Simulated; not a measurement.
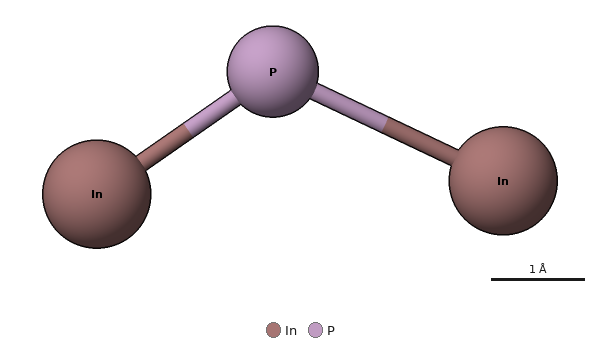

The input geometry (ball-and-stick view, seen on its broad side). Sticks mark near contacts. Bond lengths as drawn: In–P 2.31 to 2.76 Å.

# Single-point calculation of In$_{2}$P (charge +1)

In$_{2}$P, charge +1, multiplicity 7, computed with UKS SPW92/def2-TZVPP.

Some settings of this run were made unusual or wrong on purpose. The geometry was changed on purpose from one at this level: r2SCAN-D4/def2-TZVP.

Input
```yaml
crystal:
  periodic: [false, false, false]
  atoms:
    - {symbol: In, position_ang: [-1.796579, 1.158322, -0.459839]}
    - {symbol: In, position_ang: [1.197337, -1.801967, 0.778915]}
    - {symbol: P, position_ang: [0.442224, 0.615653, -0.319713]}
basis:
  gaussian: {orbitals: def2-TZVPP}
total_charge: 1
magnetization: {spin_polarized: true, initial_magnetization: 6}
hamiltonian: {xc: {name: SPW92}}
scf: {omitted_lower_state_checks: [starts]}
```

Run on 4 threads of Arm Neoverse V1, 23 GiB of memory available, shared host.

Launch command:
```bash
dft run in.yaml --threads 4 --pin off --events-out ev --progress --plain --max-ram 3916MiB
```

Output
```
Functional definition: SPW92
  name "SPW92"
  cite "Dirac, Proc. Camb. Phil. Soc. 26, 376 (1930) doi:10.1017/S0305004100016108"
  cite "Slater, Phys. Rev. 81, 385 (1951) doi:10.1103/PhysRev.81.385"
  cite "Perdew & Wang, Phys. Rev. B 45, 13244 (1992) doi:10.1103/PhysRevB.45.13244"
  exchange = slater_x
  correlation = pw_c
these checks for a lower state are left out or cut short: starts
1063 factors; their error is unknown
mean field evaluation 1: about -19564.0261 eV, gradient 3.2e1 eV
mean field evaluation 2: about -19529.4765 eV, gradient 7.0e1 eV
mean field evaluation 4: about -19559.9787 eV, gradient 2.7e1 eV
mean field evaluation 8: about -19570.9571 eV, gradient 7.3e-2 eV
mean field -19570.95719004 eV, -719.2194110626 hartree, gradient 1.9e-5 eV, S^2 12.002866; 0 other end points of the search recorded, 0 dependent functions left out
reference -19570.95723633 eV, -719.2194127639 hartree; 31, 25 occupied and 111, 117 virtual orbitals, 1063 factors
Total energy: -19570.95723633 eV, -719.2194127639 hartree
Checks for a lower state left out: starts
```

Outcome

```json
{"quantity": "outcome", "value": "converged"}
{"quantity": "total energy", "value": "−19570.9572 eV"}
{"quantity": "⟨S²⟩", "value": "12.003"}
{"quantity": "SCF solution under orbital rotations", "value": "stable"}
{"quantity": "wall time", "value": "1.1 s (CPU time 3.6 s)"}
{"quantity": "peak memory", "value": "0.33 GiB"}
```

Diagnosis

A setting was made wrong on purpose: spin. The program still converged; that alone doesn't make its numbers results for the intended system.
